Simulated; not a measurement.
# ε₂ of SrWO₄ by PBEsol, LDA and r²SCAN

SrWO₄ in the tetragonal space group I4₁/a; a = 5.405 Å and c = 11.837 Å. The same cell was run with PBEsol, LDA and r²SCAN on 6 × 6 × 6 k-points with the bands interpolated in between, for independent particles. The plot shows ε₂ for a field across the optic axis.

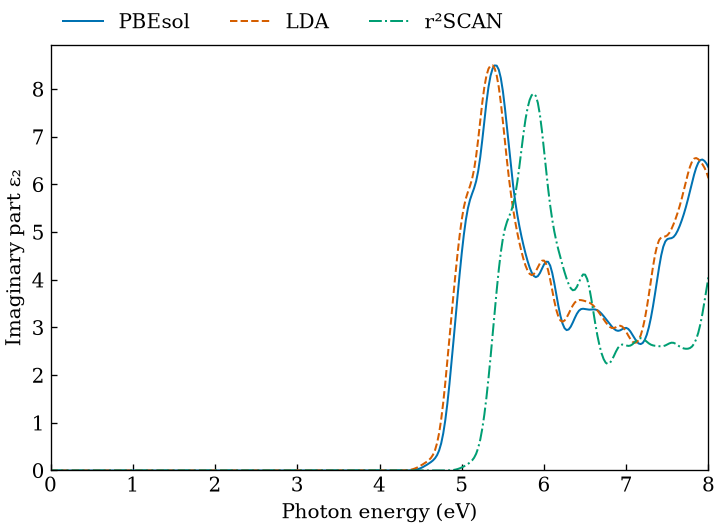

```
functional  smallest vertical gap (eV)  ε∞, field across the optic axis
    PBEsol                        4.45                             4.45
       LDA                        4.39                             4.51
    r²SCAN                        4.92                             4.06
```

r²SCAN opens the widest vertical gap, 4.92 eV, 0.53 eV more than LDA, and has the lowest ε∞. The attraction between electron and hole is left out; it would move strength to lower energies. Local fields are left out. All of these functionals as a rule give too small a gap. Spin–orbit coupling, sizeable for W, isn't included.

Values given without a source come from calculations.

Wall times of the underlying runs (SCF, optical response and bands, SrWO4, 12 atoms, k-mesh 5×5×5, dense mesh 6×6×6), all on 4 threads of Arm Neoverse V2, shared host:

| level | cutoff | wall time |
| --- | --- | --- |
| PBEsol | 420 eV | 99 s |
| LDA | 420 eV | 97 s |
| r2SCAN | 500 eV | 3.3 min |
